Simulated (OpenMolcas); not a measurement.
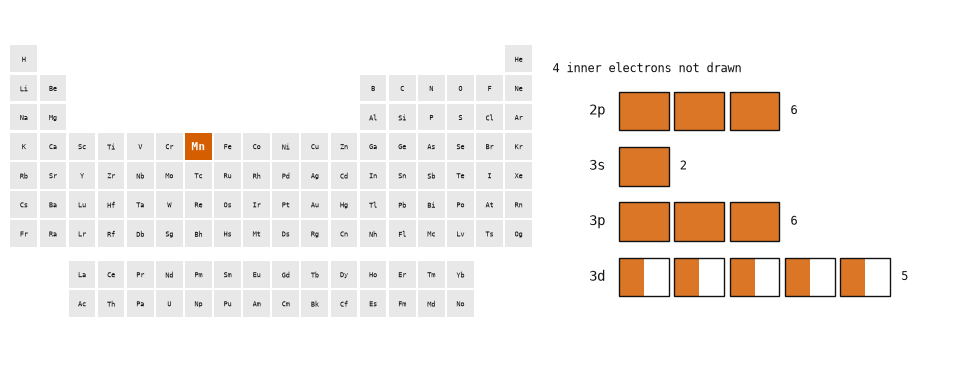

Fig. 1: Left, the place of manganese in the periodic table; right, the outer shells of the leading configuration of the lowest level: a box for each of the 2l + 1 orbitals, shaded by the share of the shell that is filled, with the electron count at the right.

Multiconfigurational calculation: Mn²⁺ (part 1 of 2)

- system: Mn²⁺, among 6 point charges of −2 e at 1.89 Å, octahedron (Oh), whose field is part of the energies.
- method: state-averaged CASSCF, active space 5 electrons in the shell 3d, basis ANO-RCC-VDZP, DKH2 scalar Hamiltonian, spin-orbit coupling by RASSI with atomic mean-field integrals (OpenMolcas)

## Input
```
&GATEWAY
Coord
1

Mn 0.0 0.0 0.0
Basis=ANO-RCC-VDZP
Group=XYZ
NoMove
AngMom=0.0 0.0 0.0
AMFI
XField
3 Angstrom 0
1.890000 0.000000 0.000000 -2.000000
0.000000 1.890000 0.000000 -2.000000
0.000000 0.000000 1.890000 -2.000000
&SEWARD
&RASSCF
FileOrb=start.orb
Symmetry=1
Spin=6
nActEl=5 0 0
Inactive=3 6
Ras2=5 0
CIRoot=1 1 1
SDav=1
CIMx=300
Iter=120 100
PrWF=0.3
OrbListing=Nothing
MaxOrb=0
>>> COPY $Project.JobIph JOB001
&RASSCF
FileOrb=start.orb
Symmetry=1
Spin=4
nActEl=5 0 0
Inactive=3 6
Ras2=5 0
CIRoot=24 24 1
SDav=24
CIMx=300
Iter=120 100
PrWF=0.3
OrbListing=Nothing
MaxOrb=0
>>> COPY $Project.JobIph JOB002
&RASSCF
FileOrb=start.orb
Symmetry=1
Spin=2
nActEl=5 0 0
Inactive=3 6
Ras2=5 0
CIRoot=75 75 1
SDav=75
CIMx=300
Iter=120 100
PrWF=0.3
OrbListing=Nothing
MaxOrb=0
>>> COPY $Project.JobIph JOB003
&RASSI
NrOfJobIphs=3 1 24 75
1
1 2 3 4 5 6 7 8 9 10 11 12 13 14 15 16 17 18 19 20 21 22 23 24
1 2 3 4 5 6 7 8 9 10 11 12 13 14 15 16 17 18 19 20 21 22 23 24 25 26 27
28 29 30 31 32 33 34 35 36 37 38 39 40 41 42 43 44 45 46 47 48 49 50 51
52 53 54 55 56 57 58 59 60 61 62 63 64 65 66 67 68 69 70 71 72 73 74 75
IphNames
JOB001
JOB002
JOB003
EJob
SpinOrbit
DIPRint=1.0
SOCoupling=1000.0
Subsets=2
Property=9
'ANGMOM' 1 'ANGMOM' 2 'ANGMOM' 3 'MLTPL  1' 1 'MLTPL  1' 2 'MLTPL  1' 3
'AMFI' 1 'AMFI' 2 'AMFI' 3
SOProperty=3
'ANGMOM' 1 'ANGMOM' 2 'ANGMOM' 3
```

The file start.orb holds starting orbitals from an earlier step. A driver script formed the levels outside the program, from RASSI's spin-orbit matrix and the active-space energies, averaged over the components of each term or state.

Hardware: 1 thread of Intel Xeon (Emerald Rapids), 192 GiB of memory available, shared host.

Run as:
```bash
OMP_NUM_THREADS=1 MOLCAS_MEM=1689 MOLCAS_PROJECT=a pymolcas a.inp > a.log  # once for each step of the input, in one work folder
```

## The program's output (extracts)
```
--- SEWARD ---
Basis set label: MN.ANO-RCC...5S4P2D1F.

      Electronic valence basis set:
      ------------------
      Associated Effective Charge  25.000000 au
      Associated Actual Charge     25.000000 au
      Nuclear Model: Point charge

      Shell  nPrim  nBasis  Cartesian Spherical Contaminant
         s      21       5        X
         p      15       4        X
         d      10       2                 X
         f       6       1                 X
                  Relativistic Douglas-Kroll-Hess integrals:
                    - DKH order of Hamiltonian: 2
                    - DKH order of Properties : 0
                  Atomic mean-field integrals
--- RASSCF ---
Wave function specifications:
      -----------------------------

      Number of closed shell electrons          18
      Number of electrons in active shells       5
      Max number of holes in RAS1 space          0
      Max nr of electrons in RAS3 space          0
      Number of inactive orbitals                9
      Number of active orbitals                  5
      Number of secondary orbitals              20
      Spin quantum number                      2.5
      State symmetry                             1
Orbital specifications:
      -----------------------

      Symmetry species                           1   2
                                                ag  au
      Frozen orbitals                            0   0
      Inactive orbitals                          3   6
      Active orbitals                            5   0
      RAS1 orbitals                              0   0
      RAS2 orbitals                              5   0
      RAS3 orbitals                              0   0
      Secondary orbitals                         7  13
      Deleted orbitals                           0   0
      Number of basis functions                 15  19
      Number of CSFs                             1
      Number of root(s) required                 1
      Iter CI   SX   CI       RASSCF       Energy    max ROT     max BLB   max BLB  Level Ln srch  Step   QN
          iter iter root      energy       change     param      element    value   shift minimum  type update
 Nr of preliminary CI iterations:   1
      Total energies have been shifted. Add                -1000.00 au
        1   1    5    1  -163.31254071    0.00E+00  -6.79E-02    8  15 1  1.29E-01*  0.61   0.00    SX    NO
        2   1    6    1  -163.33355892   -2.10E-02* -1.64E-02    6  12 2  7.14E-02*  0.70   0.00    SX    NO
        3   1    5    1  -163.33662694   -3.07E-03*  1.04E-02    8  15 1  1.95E-02*  0.67   0.00    SX    NO
        4   1    5    1  -163.33712467   -4.98E-04* -2.91E-03    6  12 2  6.71E-03*  0.68   0.00    SX    NO
        5   1    4    1  -163.33722034   -9.57E-05* -2.94E-03    6  13 1  3.45E-03*  0.68   1.35    QN   YES
        6   1    4    1  -163.33724668   -2.63E-05* -1.88E-04    4  10 2 -7.21E-04*  0.68   1.08    QN   YES
        7   1    4    1  -163.33724701   -3.30E-07* -4.54E-05    4  10 2 -1.58E-04*  0.68   1.19    QN   YES
        8   1    3    1  -163.33724703   -2.45E-08*  1.42E-05    8  15 1 -2.13E-05   0.68   1.18    QN   YES
        9   1    3    1  -163.33724703   -1.15E-09   1.60E-06    5  11 2  3.44E-06   0.68   1.07    QN   YES
      Convergence after  9 iterations
       10   1    3    1  -163.33724703   -1.34E-11   1.60E-06    4  10 2  6.77E-07   0.68   1.07    QN   YES
      Natural orbitals and occupation numbers for root  1
      sym 1:   1.000000   1.000000   1.000000   1.000000   1.000000
::    RASSCF root number  1 Total energy:  -1163.33724703
--- RASSCF ---
Wave function specifications:
      -----------------------------

      Number of closed shell electrons          18
      Number of electrons in active shells       5
      Max number of holes in RAS1 space          0
      Max nr of electrons in RAS3 space          0
      Number of inactive orbitals                9
      Number of active orbitals                  5
      Number of secondary orbitals              20
      Spin quantum number                      1.5
      State symmetry                             1
Orbital specifications:
      -----------------------

      Symmetry species                           1   2
                                                ag  au
      Frozen orbitals                            0   0
      Inactive orbitals                          3   6
      Active orbitals                            5   0
      RAS1 orbitals                              0   0
      RAS2 orbitals                              5   0
      RAS3 orbitals                              0   0
      Secondary orbitals                         7  13
      Deleted orbitals                           0   0
      Number of basis functions                 15  19
      Number of CSFs                            24
      Number of root(s) required                24
      Iter CI   SX   CI       RASSCF       Energy    max ROT     max BLB   max BLB  Level Ln srch  Step   QN
          iter iter root      energy       change     param      element    value   shift minimum  type update
 Nr of preliminary CI iterations:   1
      Total energies have been shifted. Add                -1000.00 au
        1   1    3    0  -163.15387282    0.00E+00   1.32E-02    8  15 1 -2.48E-02*  0.67   0.00    SX    NO
        2   1    5    0  -163.15529318   -1.42E-03* -1.84E-03    6  10 2 -2.09E-02*  0.65   0.00    SX    NO
        3   1    4    0  -163.15545751   -1.64E-04* -1.50E-03    6  13 1 -2.79E-03*  0.65   0.00    SX    NO
        4   1    4    0  -163.15547741   -1.99E-05*  2.07E-04    6  10 2 -2.38E-03*  0.65   0.00    SX    NO
        5   1    4    0  -163.15547985   -2.44E-06* -1.81E-04    5  12 1 -3.17E-04*  0.65   1.00    QN   YES
        6   1    4    0  -163.15548019   -3.40E-07*  3.28E-05    4  11 1 -4.88E-05   0.65   1.16    QN   YES
        7   1    3    0  -163.15548019   -7.26E-09  -3.00E-06    6  13 1  6.00E-06   0.65   1.02    QN   YES
      Convergence after  7 iterations
        8   1    3    0  -163.15548019   -9.39E-11  -3.00E-06    6  13 1  2.96E-06   0.65   1.02    QN   YES
      Natural orbitals and occupation numbers for root  1
      sym 1:   0.992667   1.907761   0.092107   1.002005   1.005460
      Natural orbitals and occupation numbers for root  2
      sym 1:   0.980315   1.010517   0.099570   1.899781   1.009817
      Natural orbitals and occupation numbers for root  3
      sym 1:   1.009443   1.901778   0.983100   1.007986   0.097692
::    RASSCF root number  1 Total energy:  -1163.21792728
::    RASSCF root number  2 Total energy:  -1163.21792728
::    RASSCF root number  3 Total energy:  -1163.21792728
::    RASSCF root number  4 Total energy:  -1163.20097895
::    RASSCF root number  5 Total energy:  -1163.20097895
::    RASSCF root number  6 Total energy:  -1163.20097895
::    RASSCF root number  7 Total energy:  -1163.19454023
::    RASSCF root number  8 Total energy:  -1163.19454023
::    RASSCF root number  9 Total energy:  -1163.19322997
::    RASSCF root number 10 Total energy:  -1163.16936553
::    RASSCF root number 11 Total energy:  -1163.16936553
::    RASSCF root number 12 Total energy:  -1163.16936553
::    RASSCF root number 13 Total energy:  -1163.15717258
::    RASSCF root number 14 Total energy:  -1163.15717258
::    RASSCF root number 15 Total energy:  -1163.14982434
::    RASSCF root number 16 Total energy:  -1163.14982434
::    RASSCF root number 17 Total energy:  -1163.14982434
::    RASSCF root number 18 Total energy:  -1163.09828223
::    RASSCF root number 19 Total energy:  -1163.09828223
::    RASSCF root number 20 Total energy:  -1163.09828223
::    RASSCF root number 21 Total energy:  -1163.08763152
::    RASSCF root number 22 Total energy:  -1163.07936751
::    RASSCF root number 23 Total energy:  -1163.07936751
::    RASSCF root number 24 Total energy:  -1163.07936751
--- RASSCF ---
Wave function specifications:
      -----------------------------

      Number of closed shell electrons          18
      Number of electrons in active shells       5
      Max number of holes in RAS1 space          0
      Max nr of electrons in RAS3 space          0
      Number of inactive orbitals                9
      Number of active orbitals                  5
      Number of secondary orbitals              20
      Spin quantum number                      0.5
      State symmetry                             1
Orbital specifications:
      -----------------------

      Symmetry species                           1   2
                                                ag  au
      Frozen orbitals                            0   0
      Inactive orbitals                          3   6
      Active orbitals                            5   0
      RAS1 orbitals                              0   0
      RAS2 orbitals                              5   0
      RAS3 orbitals                              0   0
      Secondary orbitals                         7  13
      Deleted orbitals                           0   0
      Number of basis functions                 15  19
      Number of CSFs                            75
      Number of root(s) required                75
      Iter CI   SX   CI       RASSCF       Energy    max ROT     max BLB   max BLB  Level Ln srch  Step   QN
          iter iter root      energy       change     param      element    value   shift minimum  type update
 Nr of preliminary CI iterations:   1
      Total energies have been shifted. Add                -1000.00 au
        1   1    4    0  -163.04737565    0.00E+00   7.94E-03    6  13 1 -1.49E-02*  0.64   0.00    SX    NO
        2   1    5    0  -163.04787322   -4.98E-04*  1.12E-03    6  10 2 -1.27E-02*  0.63   0.00    SX    NO
        3   1    4    0  -163.04793176   -5.85E-05*  9.47E-04    6  13 1 -1.78E-03*  0.63   0.00    SX    NO
        4   1    4    0  -163.04793894   -7.18E-06*  1.30E-04    6  10 2 -1.49E-03*  0.63   0.00    SX    NO
        5   1    4    0  -163.04793983   -8.90E-07* -1.02E-04    6  13 1 -2.17E-04*  0.63   0.91    QN   YES
        6   1    4    0  -163.04793995   -1.23E-07*  2.17E-05    6  13 1 -3.42E-05   0.63   1.21    QN   YES
        7   1    3    0  -163.04793996   -4.41E-09  -5.58E-07    6   7 2  2.65E-06   0.63   1.01    QN   YES
      Convergence after  7 iterations
        8   1    3    0  -163.04793996   -5.91E-12  -5.58E-07    6   7 2  6.33E-07   0.63   1.01    QN   YES
      Natural orbitals and occupation numbers for root  1
      sym 1:   1.885982   0.124996   1.018574   1.870877   0.099571
      Natural orbitals and occupation numbers for root  2
      sym 1:   1.872051   1.018614   0.129464   1.884399   0.095472
      Natural orbitals and occupation numbers for root  3
      sym 1:   1.841437   1.850387   0.079135   1.056949   0.172092
::    RASSCF root number  1 Total energy:  -1163.17102505
::    RASSCF root number  2 Total energy:  -1163.17102505
::    RASSCF root number  3 Total energy:  -1163.17102505
::    RASSCF root number  4 Total energy:  -1163.15524045
::    RASSCF root number  5 Total energy:  -1163.15126863
::    RASSCF root number  6 Total energy:  -1163.15126863
::    RASSCF root number  7 Total energy:  -1163.15126863
::    RASSCF root number  8 Total energy:  -1163.14843200
::    RASSCF root number  9 Total energy:  -1163.14843200
::    RASSCF root number 10 Total energy:  -1163.14843200
::    RASSCF root number 11 Total energy:  -1163.14245701
::    RASSCF root number 12 Total energy:  -1163.14245701
::    RASSCF root number 13 Total energy:  -1163.13299760
::    RASSCF root number 14 Total energy:  -1163.12191679
::    RASSCF root number 15 Total energy:  -1163.12191679
::    RASSCF root number 16 Total energy:  -1163.12191679
::    RASSCF root number 17 Total energy:  -1163.12133711
::    RASSCF root number 18 Total energy:  -1163.12133711
::    RASSCF root number 19 Total energy:  -1163.11325633
::    RASSCF root number 20 Total energy:  -1163.11325633
::    RASSCF root number 21 Total energy:  -1163.11325633
::    RASSCF root number 22 Total energy:  -1163.09828369
::    RASSCF root number 23 Total energy:  -1163.09828369
::    RASSCF root number 24 Total energy:  -1163.09828369
::    RASSCF root number 25 Total energy:  -1163.09054292
::    RASSCF root number 26 Total energy:  -1163.09054292
::    RASSCF root number 27 Total energy:  -1163.09054292
::    RASSCF root number 28 Total energy:  -1163.08793613
::    RASSCF root number 29 Total energy:  -1163.08626036
::    RASSCF root number 30 Total energy:  -1163.08626036
```

(Continued in part 2.) Outcome of the run: converged.

Cost: the OpenMolcas run behind this took 24 s of wall time on one thread of Intel Xeon Platinum 8559C (Emerald Rapids). The machine was shared with other jobs, which can slow a run.
